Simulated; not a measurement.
# Charge state +1 of Br_O in CaO (Fm-3m)

Aim: the structure, spin and electronic states of Br_O in CaO (Fm-3m) with charge +1. The model is a cell of 54 host atoms with 1 O taken out and 1 Br put in.

Method: plane-wave PAW DFT, r2SCAN; relaxation and single points of a defect supercell at fixed charge in a uniform background.

## Step 1: Starting point

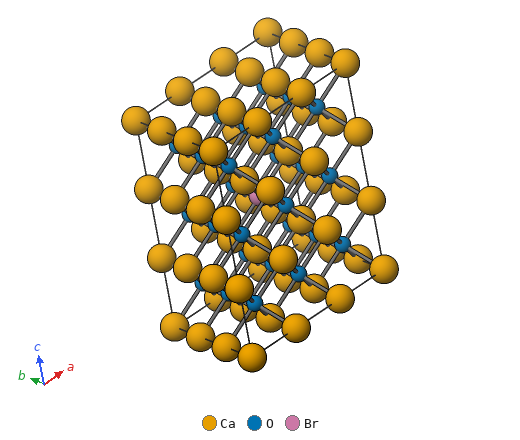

The cell as given, slightly off an axis (calcium orange, oxygen blue, bromine pink). Bonds to atoms that aren't drawn are left out. Some periodic images of atoms are drawn too.

The cell holds 54 atoms: 27 Ca, 26 O and 1 Br. Its edges and angles: a = 10.173 Å, b = 10.173 Å, c = 10.173 Å, α = 60.0°, β = 60.0°, γ = 60.0°. It derives from CaO (space group Fm-3m). Nearest the centre at fractional (0.500, 0.500, 0.500): Br28 at 0.00 Å, Ca51 at 2.40 Å, Ca47 at 2.40 Å, Ca35 at 2.40 Å, Ca45 at 2.40 Å, Ca29 at 2.40 Å, Ca33 at 2.40 Å, O22 at 3.39 Å. The cell carries charge +1.

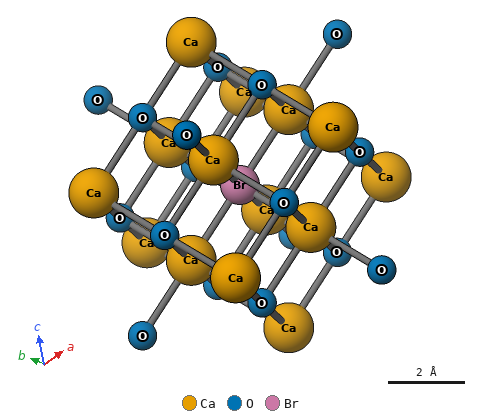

The atoms within 5 Å of the centre.

Screening for the image-charge correction: ε∞ = 3.85, ε0 = 16.67, computed on the host (DFPT, PBEsol, on the r2SCAN cell), and a cell off the functional's own equilibrium shifts the ionic part.

The cell's shortest repeat is 10.2 Å.

## Step 2: Relaxation, r2SCAN

Each atom starts 0.05 Å or so off its site in a random direction: a symmetric start keeps its symmetry, and would miss off-centre moves and Jahn–Teller distortions. Forces are taken at one point at (¼, ¼, ¼). The cell holds 1 electron fewer than the neutral one, with a uniform background that keeps it neutral on the whole.

qp1.relax/input.yaml reads:

```yaml
crystal:
  lattice:
    - [0.0, 7.19307716, 7.19307716]
    - [7.19307716, 0.0, 7.19307716]
    - [7.19307716, 7.19307716, 0.0]
  atoms:
    - { symbol: Ca, position: [0.0, 0.0, 0.0] }
    - { symbol: O, position: [0.16666667, 0.16666667, 0.16666667] }
    - { symbol: Ca, position: [0.0, 0.0, 0.33333333] }
    - { symbol: O, position: [0.16666667, 0.16666667, 0.5] }
    - { symbol: Ca, position: [0.0, 0.0, 0.66666667] }
    - { symbol: O, position: [0.16666667, 0.16666667, 0.83333333] }
    - { symbol: Ca, position: [0.0, 0.33333333, 0.0] }
    - { symbol: O, position: [0.16666667, 0.5, 0.16666667] }
    - { symbol: Ca, position: [0.0, 0.33333333, 0.33333333] }
    - { symbol: O, position: [0.16666667, 0.5, 0.5] }
    - { symbol: Ca, position: [0.0, 0.33333333, 0.66666667] }
    - { symbol: O, position: [0.16666667, 0.5, 0.83333333] }
    - { symbol: Ca, position: [0.0, 0.66666667, 0.0] }
    - { symbol: O, position: [0.16666667, 0.83333333, 0.16666667] }
    - { symbol: Ca, position: [0.0, 0.66666667, 0.33333333] }
    - { symbol: O, position: [0.16666667, 0.83333333, 0.5] }
    - { symbol: Ca, position: [0.0, 0.66666667, 0.66666667] }
    - { symbol: O, position: [0.16666667, 0.83333333, 0.83333333] }
    - { symbol: Ca, position: [0.33333333, 0.0, 0.0] }
    - { symbol: O, position: [0.5, 0.16666667, 0.16666667] }
    - { symbol: Ca, position: [0.33333333, 0.0, 0.33333333] }
    - { symbol: O, position: [0.5, 0.16666667, 0.5] }
    - { symbol: Ca, position: [0.33333333, 0.0, 0.66666667] }
    - { symbol: O, position: [0.5, 0.16666667, 0.83333333] }
    - { symbol: Ca, position: [0.33333333, 0.33333333, 0.0] }
    - { symbol: O, position: [0.5, 0.5, 0.16666667] }
    - { symbol: Ca, position: [0.33333333, 0.33333333, 0.33333333] }
    - { symbol: Br, position: [0.5, 0.5, 0.5] }
    - { symbol: Ca, position: [0.33333333, 0.33333333, 0.66666667] }
    - { symbol: O, position: [0.5, 0.5, 0.83333333] }
    - { symbol: Ca, position: [0.33333333, 0.66666667, 0.0] }
    - { symbol: O, position: [0.5, 0.83333333, 0.16666667] }
    - { symbol: Ca, position: [0.33333333, 0.66666667, 0.33333333] }
    - { symbol: O, position: [0.5, 0.83333333, 0.5] }
    - { symbol: Ca, position: [0.33333333, 0.66666667, 0.66666667] }
    - { symbol: O, position: [0.5, 0.83333333, 0.83333333] }
    - { symbol: Ca, position: [0.66666667, 0.0, 0.0] }
    - { symbol: O, position: [0.83333333, 0.16666667, 0.16666667] }
    - { symbol: Ca, position: [0.66666667, 0.0, 0.33333333] }
    - { symbol: O, position: [0.83333333, 0.16666667, 0.5] }
    - { symbol: Ca, position: [0.66666667, 0.0, 0.66666667] }
    - { symbol: O, position: [0.83333333, 0.16666667, 0.83333333] }
    - { symbol: Ca, position: [0.66666667, 0.33333333, 0.0] }
    - { symbol: O, position: [0.83333333, 0.5, 0.16666667] }
    - { symbol: Ca, position: [0.66666667, 0.33333333, 0.33333333] }
    - { symbol: O, position: [0.83333333, 0.5, 0.5] }
    - { symbol: Ca, position: [0.66666667, 0.33333333, 0.66666667] }
    - { symbol: O, position: [0.83333333, 0.5, 0.83333333] }
    - { symbol: Ca, position: [0.66666667, 0.66666667, 0.0] }
    - { symbol: O, position: [0.83333333, 0.83333333, 0.16666667] }
    - { symbol: Ca, position: [0.66666667, 0.66666667, 0.33333333] }
    - { symbol: O, position: [0.83333333, 0.83333333, 0.5] }
    - { symbol: Ca, position: [0.66666667, 0.66666667, 0.66666667] }
    - { symbol: O, position: [0.83333333, 0.83333333, 0.83333333] }
  host:
    repeats: [3, 3, 3]
    atoms:
      - { symbol: Ca, position: [0.0, 0.0, 0.0] }
      - { symbol: O, position: [0.5, 0.5, 0.5] }
total_charge: 1
basis:
  ecutwfc: 500
  xc_grid: 2
hamiltonian:
  xc: r2scan
  pseudopotentials: { kind: paw, paw: { folder: soft_1 } }
kpoints:
  mp_grid: { grid: [1, 1, 1], shift: [0.25, 0.25, 0.25] }
scf:
  occupations: { method: fixed }
  max_iter: 80
output:
  forces: true
  charged_corrections:
    epsilon: 3.85
    static_epsilon: 16.67
    defect_position: [0.5, 0.5, 0.5]
relax:
  f_tol: 0.02
  max_steps: 80
  random_displacement: { amplitude: 0.05, seed: 915 }
checkpoint:
  write: "../qp1.relax.run"
  compress: false
  write_wavefunctions: true
  write_every: 100000
```

Command:

```bash
> dft run input.yaml --threads 4 --pin off --max-ram 7536MiB --backend cpu --events-out ev --progress --plain --runs-dir out
```

Numbers of over 12 decimals in the logs are rounded to 6 here.

The program printed:

```text
[... repeated set-up lines and file paths are left out, and long positions are rounded to six places ...]
Engine: dft, aarch64-unknown-linux-gnu
Pseudopotentials: kind: paw
Pseudopotential: Ca, paw, valence charge 10, recommended cutoff 500 eV (meta_gga), soft_1/Ca.paw
Pseudopotential: O, paw, valence charge 6, recommended cutoff 500 eV (meta_gga), soft_1/O.paw
Pseudopotential: Br, paw, valence charge 7, recommended cutoff 500 eV (meta_gga), soft_1/Br.paw
Functional definition: r2SCAN
  parameter k0 = 0.174
  parameter k1 = 0.065
  parameter a1 = 4.9479
  exchange = r2scan_x(k0 = k0, k1 = k1, a1 = a1)
  correlation = r2scan_c
Crystal: 54 atoms, lattice volume = 744.345 Å³
Basis set: ecut = 500 eV, 18883 PW (Γ), exchange–correlation on 150×150×150 points (8 copies of the dense FFT grid, shifted against one another)
Bands: 270, of which v1, the nominal top of the filled ones, is band 216 counted from 1 (215 counted from 0)
Symmetry: 1 space group operations
k-points: 1
Non-local potential: Ca, projectors of the file, l = 0: 3, l = 1: 2, l = 2: 2
Non-local potential: O, projectors of the file, l = 0: 2, l = 1: 2, l = 2: 1
Non-local potential: Br, projectors of the file, l = 0: 2, l = 1: 2, l = 2: 2
PAW form: soft (Blöchl's): semilocal exchange-correlation on the pseudo side does not see the compensation charge
PAW frozen core: Ca, regenerated for the run's functional (the file was generated under x = pbe(κ = 0.804, μ = 0.219515), c = pbe(β = 0.066725))
PAW frozen core: O, regenerated for the run's functional (the file was generated under x = pbe(κ = 0.804, μ = 0.219515), c = pbe(β = 0.066725))
PAW frozen core: Br, regenerated for the run's functional (the file was generated under x = pbe(κ = 0.804, μ = 0.219515), c = pbe(β = 0.066725))
PAW one-centre angular grid: Ca, 302 points (default); XC on 160 Gauss nodes
PAW one-centre angular grid: O, 302 points (default); XC on 160 Gauss nodes
PAW one-centre angular grid: Br, 302 points (default); XC on 160 Gauss nodes
Initial density: superposition of atomic densities (chi_scale 0.1, normalization cell, long waves kept (reshape's long-wave potential 0.06 eV rms))
Initial wavefunctions: pseudopotential atomic-orbital guess
Functional: x = r2scan, c = r2scan; τ floored in thin density (d = 2e-4 eV/Å³)
SCF iter   1: F=—  HF=-66873.039268 eV  |F-HF|=—  |Δ(HF+E_count)|=         —  Δρ=8.51e-2  dr2=4.79e1  dr2_τ=1.25e0  ethr=3.10e-3  ⟨swp⟩=7.0  Hψ=1139  notcnv=0  defer=54
preconditioner: auto → Resta (q_TF=auto, 2.492 Å⁻¹)  ε∞=3.1  [insulator: Δε(μ)=2.897 eV  Ē_g=18.372 eV  n_scr=180 (ndim 8)  ℏωp=26.5 eV  f_vac=0.000  ε∞_Penn≈3.1]
SCF iter   2: F=—  HF=-66867.925530 eV  |F-HF|=—  |Δ(HF+E_count)|=    5.11e0  Δρ=3.58e-2  dr2=1.10e1  dr2_τ=1.46e0  ethr=3.10e-3  ⟨swp⟩=3.0  Hψ=520  notcnv=0  defer=54
SCF iter   3: F=—  HF=-66867.454703 eV  |F-HF|=—  |Δ(HF+E_count)|=   4.71e-1  Δρ=1.80e-2  dr2=2.40e0  dr2_τ=1.97e-1  ethr=2.56e-3  ⟨swp⟩=2.0  Hψ=365  notcnv=0  defer=51
SCF iter   4: F=—  HF=-66868.229300 eV  |F-HF|=—  |Δ(HF+E_count)|=   7.75e-1  Δρ=6.32e-3  dr2=3.21e-1  dr2_τ=1.41e-2  ethr=5.56e-4  ⟨swp⟩=3.0  Hψ=377  notcnv=0  defer=52
SCF iter   5: F=—  HF=-66868.288611 eV  |F-HF|=—  |Δ(HF+E_count)|=   5.93e-2  Δρ=1.90e-3  dr2=2.36e-2  dr2_τ=2.17e-3  ethr=7.44e-5  ⟨swp⟩=3.0  Hψ=412  notcnv=0  defer=52
SCF iter   6: F=—  HF=-66868.286965 eV  |F-HF|=—  |Δ(HF+E_count)|=   1.65e-3  Δρ=4.33e-4  dr2=1.07e-3  dr2_τ=1.60e-4  ethr=5.45e-6  ⟨swp⟩=2.0  Hψ=334  notcnv=0  defer=52
SCF iter   7: F=—  HF=-66868.289201 eV  |F-HF|=—  |Δ(HF+E_count)|=   2.24e-3  Δρ=9.06e-5  dr2=3.59e-5  dr2_τ=6.15e-6  ethr=2.49e-7  ⟨swp⟩=2.0  Hψ=461  notcnv=0  defer=52
SCF iter   8: F=-66868.289227 eV  HF=-66868.289234 eV  |F-HF|=6.44e-6  |Δ(HF+E_count)|=   3.26e-5  Δρ=3.97e-5  dr2=8.89e-6  dr2_τ=1.07e-6  ethr=2.31e-9  ⟨swp⟩=4.0  Hψ=895  notcnv=0
SCF 1 converged in 8 iterations: F = -66868.289227 eV  dr2 = 8.89e-6
  greatest PAW one-centre occupation: 0.995 electrons in one spin orbital (limit 2), on the Ca atom at site 28 (counted from 0), in its partial waves of l = 0
relax step   1: F+E_penalty+E_count = -66868.28922710 eV  Δ(F+E_penalty+E_count) = +0.000e0 eV  max|allowed force component| = 7.161e0 eV/Å  Δτ_max = 0.0000 Å  (8 SCF iters, dr2 threshold 1.00e-5 eV, accepted)
[... the SCF cycles and remarks between the steps are left out from here to the last step ...]
relax step   2: F+E_penalty+E_count = -66872.08748302 eV  Δ(F+E_penalty+E_count) = -3.798e0 eV  max|allowed force component| = 1.724e0 eV/Å  Δτ_max = 0.1949 Å  (6 SCF iters, dr2 threshold 1.00e-4 eV, accepted)
relax step   3: F+E_penalty+E_count = -66872.70927301 eV  Δ(F+E_penalty+E_count) = -6.218e-1 eV  max|allowed force component| = 1.873e-1 eV/Å  Δτ_max = 0.1089 Å  (6 SCF iters, dr2 threshold 1.00e-4 eV, accepted)
relax step   4: F+E_penalty+E_count = -66872.72285509 eV  Δ(F+E_penalty+E_count) = -1.358e-2 eV  max|allowed force component| = 1.558e-2 eV/Å  Δτ_max = 0.0133 Å  (5 SCF iters, dr2 threshold 2.19e-6 eV, accepted)
iter 1 solved again at ethr=3.72e-10 eV; its pass at ethr=3.10e-3 eV (dr2=1.61e-6 eV) is discarded
SCF iter   1: F=—  HF=-66872.722855 eV  |F-HF|=—  |Δ(HF+E_count)|=         —  Δρ=1.61e-5  dr2=1.61e-6  dr2_τ=3.05e-7  ethr=3.72e-10  ⟨swp⟩=1.0  Hψ=656  notcnv=0  defer=48
SCF iter   2: F=—  HF=-66872.722855 eV  |F-HF|=—  |Δ(HF+E_count)|=   1.89e-7  Δρ=9.07e-6  dr2=4.90e-7  dr2_τ=6.03e-8  ethr=3.72e-10  ⟨swp⟩=2.0  Hψ=300  notcnv=0  defer=48
SCF iter   3: F=—  HF=-66872.722856 eV  |F-HF|=—  |Δ(HF+E_count)|=   2.18e-7  Δρ=4.98e-6  dr2=1.62e-7  dr2_τ=2.03e-8  ethr=1.13e-10  ⟨swp⟩=2.0  Hψ=330  notcnv=0  defer=48
SCF iter   4: F=-66872.722856 eV  HF=-66872.722856 eV  |F-HF|=6.40e-10  |Δ(HF+E_count)|=   3.14e-8  Δρ=4.54e-7  dr2=9.18e-10  dr2_τ=2.08e-10  ethr=2.31e-11  ⟨swp⟩=4.0  Hψ=711  notcnv=0
SCF 5 converged in 4 iterations: F = -66872.722856 eV  dr2 = 9.18e-10
relax step   5: F+E_penalty+E_count = -66872.72285554 eV  Δ(F+E_penalty+E_count) = -4.510e-7 eV  max|allowed force component| = 1.543e-2 eV/Å  Δτ_max = 0.0000 Å  (4 SCF iters, accepted)
NSCF: frozen V_eff on 1 k-points
the band table was solved once a step of the walk had ended and its energy, with any forces and stress, was formed, with the checks that follow a solve (1232 applications of the Hamiltonian). They found nothing against the state; [...]
iter 1 solved again at ethr=1.00e-12 eV; its pass at ethr=3.10e-3 eV (dr2=9.77e-10 eV) is discarded
SCF iter   1: F=—  HF=-66872.722856 eV  |F-HF|=—  |Δ(HF+E_count)|=         —  Δρ=4.54e-7  dr2=9.19e-10  dr2_τ=2.08e-10  ethr=1.00e-12  ⟨swp⟩=2.0  Hψ=963  notcnv=0
SCF iter   2: F=-66872.722856 eV  HF=-66872.722856 eV  |F-HF|=2.62e-10  |Δ(HF+E_count)|=  4.80e-10  Δρ=2.63e-7  dr2=3.36e-10  dr2_τ=4.53e-11  ethr=1.00e-12  ⟨swp⟩=2.0  Hψ=463  notcnv=0
SCF 6 converged in 2 iterations: F = -66872.722856 eV  dr2 = 3.36e-10
NSCF: frozen V_eff on 1 k-points
the band table was solved once a step of the walk had ended and its energy, with any forces and stress, was formed, with the checks that follow a solve (875 applications of the Hamiltonian). They found nothing against the state; [...]
SCF converged after 2 iterations
Free energy (F): -66872.722856 eV
Harris-Foulkes:  -66872.722856 eV  (|F-HF|=2.62e-10)
Internal energy: -66872.722856 eV  (E = F + TS)
E sigma→0 (E₀):  -66872.722856 eV
Fermi energy:    7.606847 eV
--- Per-component energies (eV) ---
  E_band       = -2943.447873
  E_kinetic    = 11494.360776
  E_local      = -23824.118261  (includes V_loc(G=0)·N_el)
  E_nonlocal   = 3816.065530
  E_hartree    = 7931.342672
  E_xc         = -5516.617225
  E_vxc        = -7710.291199  (∫ρ·V_xc dr)
  E_paw        = -30139.075740  (= ΣΔE_a)
  E_vpaw       = -3052.640977  (= ΣTr[D̂ρ^β])
  E_aug_tail   = 0.006946  (compensation charges beyond the density's cutoff)
  E_vtau       = 470.484008  (kinetic-family band-sum trace: ∫τ·v_τ [+ j·A + Jᵃ·Aᵃ] dr)
  E_ewald      = -30627.740922
  E_core_change = -6.946632  (= ΣΔE_core)
  E_smearing   = -0.000000  (= −TS)
  E_closure    = 0.000000  (closes the sum)
  E_deformation_potential = 19.558218  (in the stress; not in F)
  Σ components = -66872.722856   (vs F -66872.722856, Δ=0.00e0)
--- Forces (eV/Å), atoms counted from 1 ---
  atom   1  Ca    -0.00152120     0.00064950     0.00170751
  atom   2  O     -0.00354007    -0.00233784    -0.00544837
  [... 9 atoms left out ...]
  atom  12  O     -0.00001347     0.00186479    -0.00091631
  [... 15 atoms left out ...]
  atom  28  Br    -0.00030450    -0.00094913    -0.00138687
  atom  29  Ca    -0.00018542     0.00257115     0.00969821
  atom  30  O     -0.00108501     0.00216509    -0.00110047
  [... 1 atom left out ...]
  atom  32  O      0.00216617     0.00075387    -0.00454239
  atom  33  Ca     0.00238391     0.01201765     0.00347977
  [... 1 atom left out ...]
  atom  35  Ca    -0.00438514    -0.00271991     0.00157872
  [... 9 atoms left out ...]
  atom  45  Ca     0.01435018     0.00285893    -0.00026324
  [... 1 atom left out ...]
  atom  47  Ca     0.00004253    -0.00965035    -0.00443126
  [... 3 atoms left out ...]
  atom  51  Ca    -0.00007542     0.00044446    -0.01596036
  [... 3 atoms left out ...]
  max |Σ_I F_I| component: 3.95e-2 eV/Å
--- Charged-cell corrections in eV (Makov–Payne, q = +1.000 e, ε = 16.670) ---
  F (periodic)     = -66872.722856  (uncorrected; the corrections below are reported, never added to it)
  E_corr1          = +0.137647  (monopole, q²α_M/2εL)
  F Makov-Payne    = -66872.585208  (F + E_corr1; no measured alignment; for a localised charge, not one spread in a band: unchecked)
  no potential alignment in this run, which stands beside a crystal: run the host's input off dft write-host-input, and read the two finished runs by dft place-levels (neither reads a slab, a wire or a sheet, whose cell leaves a vacuum)
--- Band table (eV) ---
  k-point 0: bands = ["-31.4043", "-31.3845", "-31.3801", "-31.3798", [... 262 left out ...] "15.9899", "16.0047", "16.0048", "16.0786"]
--- Relaxed structure (5 steps of the walk, 5 accepted, 0 SCFs on fresh bases) ---
  F+E_penalty+E_count = -66872.72285554 eV   max|allowed force component| = 1.543e-2 eV/Å
  atoms:
    - { symbol: Ca, position: [-0.000243, -7.83411579219235e-5, 0.000517] }
    - { symbol: O, position: [0.166012, 0.166224, 0.166814] }
    [... 9 atoms left out ...]
    - { symbol: O, position: [0.165951, 0.499942, 0.834337] }
    [... 15 atoms left out ...]
    - { symbol: Br, position: [0.499844, 0.499918, 0.500449] }
    - { symbol: Ca, position: [0.315998, 0.316215, 0.684307] }
    - { symbol: O, position: [0.499695, 0.499938, 0.834322] }
    [... 1 atom left out ...]
    - { symbol: O, position: [0.499826, 0.833737, 0.166677] }
    - { symbol: Ca, position: [0.315969, 0.683636, 0.316807] }
    [... 1 atom left out ...]
    - { symbol: Ca, position: [0.315987, 0.683551, 0.684311] }
    [... 9 atoms left out ...]
    - { symbol: Ca, position: [0.683562, 0.316132, 0.316727] }
    [... 1 atom left out ...]
    - { symbol: Ca, position: [0.683536, 0.316151, 0.684249] }
    [... 3 atoms left out ...]
    - { symbol: Ca, position: [0.683524, 0.683733, 0.316687] }
    [... 3 atoms left out ...]
```

The job ended after 1.7 min (4 threads of Arm Neoverse V1, shared host; peak memory 1.9 GiB; 6.1 min of CPU time).

The steps of the relaxation:

```csv
step,energy less that of the first step (eV),largest force component (eV/Å)
1,0.0000,7.1608
2,-3.7983,1.7244
3,-4.4200,0.1873
4,-4.4336,0.0156
5,-4.4336,0.0154
```

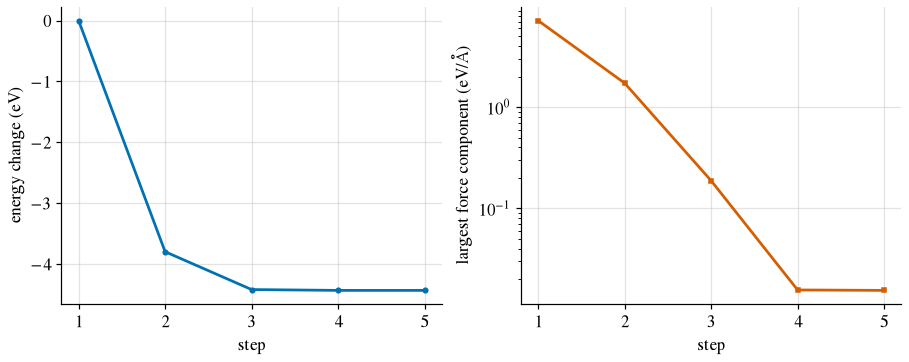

Energy and largest force along the relaxation.

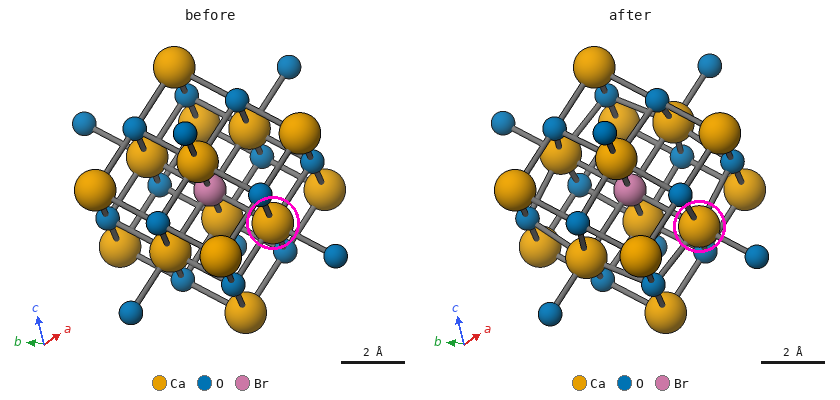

Before and after: the atoms that start within 5 Å of the centre. Ca45, which moves most, is ringed if it is among them.

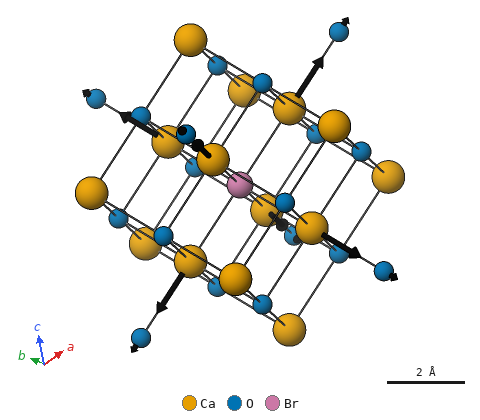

Displacements in the relaxation from the typed sites near the centre, exaggerated, the mean shift taken out; the longest in the cell stands for 0.25 Å.

The atoms that moved most (Å, from the sites as typed, ahead of the random displacement, the mean shift of all atoms taken out):

```csv
atom,dx,dy,dz,length
Ca45,-0.246,0.000,0.000,0.246
Ca51,0.000,-0.001,0.246,0.246
Ca33,0.000,-0.246,-0.001,0.246
Ca47,0.000,0.246,0.000,0.246
Ca29,0.000,0.000,-0.245,0.245
Ca35,0.245,0.000,-0.001,0.245
O38,-0.049,0.000,0.001,0.049
O50,0.000,0.000,0.049,0.049
```

The largest force component ends at 0.0154 eV/Å, within the tolerance of 0.02 eV/Å. The energy fell by 4.43 eV, counted from the randomly displaced start.

Neighbours of Br28 at the end:

```csv
atom,distance (Å)
Ca47,2.643
Ca51,2.643
Ca35,2.643
Ca45,2.644
Ca33,2.644
Ca29,2.644
O40,3.395
O34,3.395
O46,3.395
O22,3.395
O26,3.395
O44,3.395
O32,3.396
O10,3.396
O30,3.396
O16,3.396
```

[end of part 1 of 2]

[Logs are printed without paths, hosts, clocks, repeated set-up lines and the standing remarks that a program may print on its own settings, such as how far it seeks lower states.]

[Hosts, paths, dates, database ids (printed as entryN), source tags and the programs' standing remarks are cut or masked in the printed files.]

[A defect's name tells the site on which it was built; relaxed atoms can leave that site.]

[For some hosts the program warned that the k-mesh of the response run may be too coarse for force constants and the static dielectric constant; such warnings are not shown here.]
